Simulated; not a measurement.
## Run report: CoO, single-point calculation (part 1 of 4)

CoO (slab, 10 atoms in the cell), computed with DFT PBE, scalar-relativistic, plane waves, PAW, spin-polarised.

The structure derives from an entry of the Crystallography Open Database. It belongs to a series of runs on one base structure; here: clean surface. Figures and captions count atoms from 1; the log counts them from 0 in places.

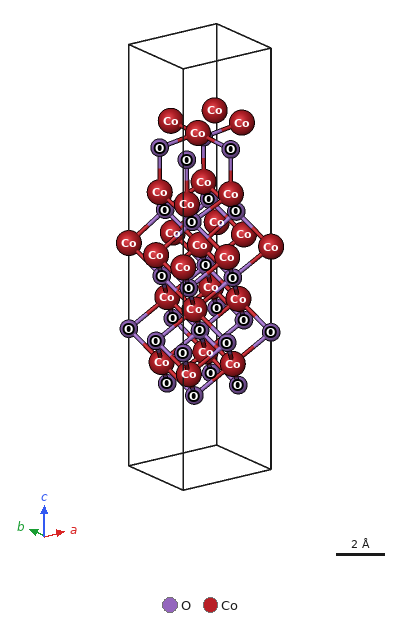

The input geometry (ball-and-stick view of the 2 × 2 repeat of the cell, with the vacuum cut short, seen slightly off an axis).

### Input
```yaml
crystal:
  lattice:
    - [2.99810462, 0.0, 0.0]
    - [1.48110321, 2.60671528, 0.0]
    - [0.0, 0.0, 28.0369976284]
  atoms:
    - { symbol: O, position: [0.6693381384, 0.6693381416, 0.3031708356] }
    - { symbol: Co, position: [0.3386762692, 0.3386762708, 0.3469106534], spin: 1.97 }
    - { symbol: O, position: [0.00801441, 0.00801441, 0.3906504608], spin: 0.15 }
    - { symbol: Co, position: [0.6773525384, 0.6773525416, 0.4343902785], spin: 2.49 }
    - { symbol: O, position: [0.3466906792, 0.3466906808, 0.4781300963], spin: 0.3 }
    - { symbol: Co, position: [0.0064865419, 0.006486542, 0.521364575], spin: 2.58 }
    - { symbol: O, position: [0.551702941, 0.5517029436, 0.5720063572], spin: 0.34 }
    - { symbol: Co, position: [0.2256979752, 0.2256979762, 0.6099540801], spin: 2.31 }
    - { symbol: O, position: [0.219671797, 0.219671798, 0.6780647021] }
    - { symbol: Co, position: [0.88499661, 0.8849966141, 0.6960573445], spin: 0.77 }
basis:
  ecutwfc: 420.0
  fft_grid_basis: typed
kpoints:
  mp_grid: { grid: [19, 19, 1] }
hamiltonian:
  xc: pbe
  pseudopotentials: { kind: paw }
scf:
  occupations: { method: gaussian, width: 0.05 }
output:
  forces: true
  eigenvalues: true
  populations: true
  band_densities:
    - { e_range: [-2.0, -1.0] }
    - { e_range: [-1.0, -0.5] }
    - { e_range: [-0.5, -0.25] }
    - { e_range: [-0.25, 0.0] }
    - { e_range: [0.0, 0.25] }
    - { e_range: [0.25, 0.5] }
    - { e_range: [0.5, 1.0] }
    - { e_range: [1.0, 1.5] }
  band_residual_tolerance: 1.0e-05
  write_potential: true
  elf: true
  write_density: true
  volumetric_format: npy
efield:
  axis: 3
  dipole_correction: true
  ramp_width: 0.04
magnetization:
  spin_polarized: true
checkpoint:
  read: start.run
  write: ck
  compress: false
  write_wavefunctions: false
  write_every: 100000
```

Machine: 2 threads of Intel Xeon @ 2.50GHz (Skylake/Cascade Lake), 32 GiB of memory available, shared host.

Launch command:
```bash
dft run input.yaml --threads 2 --pin off --max-ram 4423MiB --backend cpu --events-out ev --progress --plain --runs-dir out
```

### What the program printed
```
Warning: checkpoint.read: spin seed differs: saved ee34550622f9…, current 54524ec0ff7a…; the loaded state replaces the seed-built initial guess (but the starting_ns of a DFT+U solve that opens without the state's occupation matrices), so the run may converge into the producing seed's basin, or, where the symmetry group that follows from this deck's starting moments and starting_ns does not hold the saved magnetisation, lose that magnetisation at its first build. Where atoms have moved since the state was saved, this difference can also decide whether moments are moved with them. A self-consistent run of this deck without the state starts from its starting moments and, under a DFT+U term, its starting_ns
Engine: dft, x86_64-unknown-linux-gnu
Pseudopotentials: kind: paw
Pseudopotential: O, paw, valence charge 6, recommended cutoff 420 eV (normal), O.paw
Pseudopotential: Co, paw, valence charge 17, recommended cutoff 420 eV (normal), Co.paw
Functional definition: PBE
  parameter kappa = 0.804
  parameter beta = 0.06672455060314922
  exchange = pbe_x(kappa = kappa, mu = beta*pi^2/3)
  correlation = pbe_c(beta = beta)
Crystal: 10 atoms, lattice volume = 219.115 Å³
Basis set: ecut = 420 eV, 4161 PW (Γ), exchange–correlation on 48×48×384 points (8 copies of the dense FFT grid, shifted against one another)
Bands: 76, of which v1, the nominal top of the filled ones, is band 58 counted from 1 (57 counted from 0)
Symmetry: 2 space group operations
k-points: 100 of 361 (time reversal used)
Non-local potential: O, projectors of the file, l = 0: 2, l = 1: 2, l = 2: 1
Non-local potential: Co, projectors of the file, l = 0: 3, l = 1: 2, l = 2: 3, l = 3: 1
PAW form: soft (Blöchl's): semilocal exchange-correlation on the pseudo side does not see the compensation charge
PAW one-centre angular grid: O, 110 points (default); XC on 64 Gauss nodes
PAW one-centre angular grid: Co, 590 points (default); XC on 64 Gauss nodes
Initial density: read from a saved state, or passed on in memory by an earlier SCF of this step, an earlier step, the calling program or the single point that the run made first
Starting moments: Σ|m| = 10.91 μB on 8 of 10 sites; this step starts from the density that it was given
Initial wavefunctions: pseudopotential atomic-orbital guess
Functional: x = pbe(κ = 0.804, μ = 0.2195149727645171), c = pbe(β = 0.06672455060314922)
iter 1 solved again at ethr=6.27e-6 eV; its pass at ethr=3.10e-3 eV (dr2=7.21e-3 eV) is discarded
```

The run behind this (10 atoms in its input) took 13 min of wall time on 2 threads of Intel Xeon Platinum 8259CL (Skylake/Cascade Lake). The machine was shared, and the program was a development build.
